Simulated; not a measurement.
# Ni3GeC, mode at q = (0, 0, -0.5) of 129.7i cm⁻¹, pattern of space group no. 123: energy from the parent against largest atomic shift, fitted and tested on a withheld row

System: Ni3GeC, mode at q = (0, 0, -0.5) of 129.7i cm⁻¹, pattern of space group no. 123, 6 Ni, 2 Ge and 2 C in the cell. Cell as run: a = 3.762, b = 3.762, c = 7.523 Å, angles 90.0, 90.0, 90.0°, 10 atoms. From the study “Ni3GeC (Pm-3m): following an unstable mode”.

Method: DFT PBEsol, scalar-relativistic, plane waves, PAW; PAW set soft_1. Settings shared by all rows: cutoff 420 eV, Methfessel-Paxton occupations, smearing width 0.2 eV. Each path keeps the symmetry of its pattern, so a lower phase may lie along a pattern not tried. The q mesh stands for a supercell only 7.5 Å across, so branches between the solved wavevectors are rough. The phonon runs are without spin polarisation, although Ni often carries a moment. A phonon run warned that its eigensolver left some bands unconverged in a pass.

Computed values, one withheld:

```csv
largest atomic shift (Å),energy from the parent (meV/atom)
0,0.00
0.04,-1.19
0.08,?
0.14,-7.38
0.22,-4.61
0.32,18.48
```

Q: What energy from the parent should the row at largest atomic shift = 0.08 Å hold? Fit a suitable law to the other rows.

**Law.** Measured from the parent, where it is zero, the energy is expanded in even powers of the amplitude, as for a mode whose two signs are alike. In symbols, E = c2 u² + c4 u⁴ + c6 u⁶, with energy from the parent in meV/atom.

**Fit.** Least squares on 4 rows gives c2 = -625.43, c4 = 13725.5 and c6 = -57182.

```csv
largest atomic shift (Å),computed,fit,computed − fit
0.04,-1.19,-0.966,-0.224
0.14,-7.38,-7.416,0.036
0.22,-4.61,-4.601,-0.009
0.32,18.48,18.480,0.000
```

The quadratic term is negative, so the parent is unstable along this mode; the fit's minimum lies at u = 0.166 Å, 8.01 meV/atom down.

**Prediction.** At largest atomic shift = 0.08 Å the law predicts -3.456 meV/atom. The computed value is -3.97 meV/atom, 0.514 below the prediction (14.9 % of it). The row lies between fitted rows, so this is an interpolation.

So the prediction fails: the law follows the fitted rows but not this one.

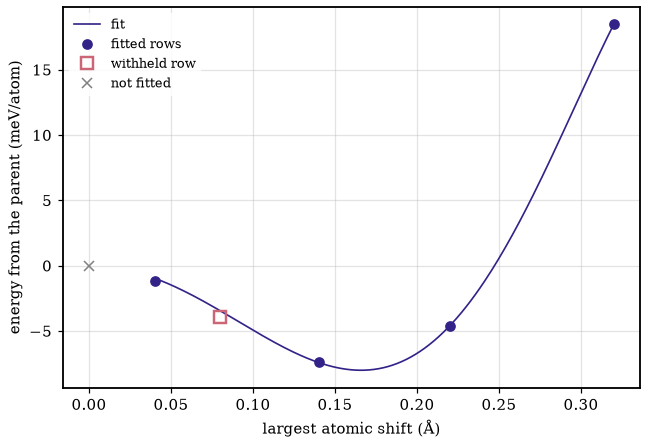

The rows, the fitted law and the withheld row.

Measured cost of this study's runs, whether or not they are used above (PBEsol, Ni3GeC, cutoff 420 eV), all on 4 threads of Arm Neoverse V2, shared host:

| run | atoms | k-mesh | q-mesh | runs | wall time |
| --- | --- | --- | --- | --- | --- |
| SCF | 5 | 6×6×6 | – | 1 | 1.6 s |
| cell relaxation | 5 | 10×10×10 | – | 1 | 14 s |
| cell relaxation | 5 | 12×12×12 | – | 1 | 13 s |
| DFPT phonons | 5 | 12×12×12 | – | 1 | 2.4 min |
| DFPT phonons | 5 | 12×12×12 | 2×2×2 | 3 | 10 to 11 min each |
| SCF | 5 | 12×12×12 | – | 2 | 3.5 s each |
| SCF | 10 | 10×10×6 | – | 6 | 13 to 21 s each |

[Logs are printed without paths, hosts, clocks, repeated set-up lines and the standing remarks that a program may print on its own settings, such as how far it seeks lower states.]

[Hosts, paths, dates, database ids (printed as entryN), source tags and the programs' standing remarks are cut or masked in the printed files.]
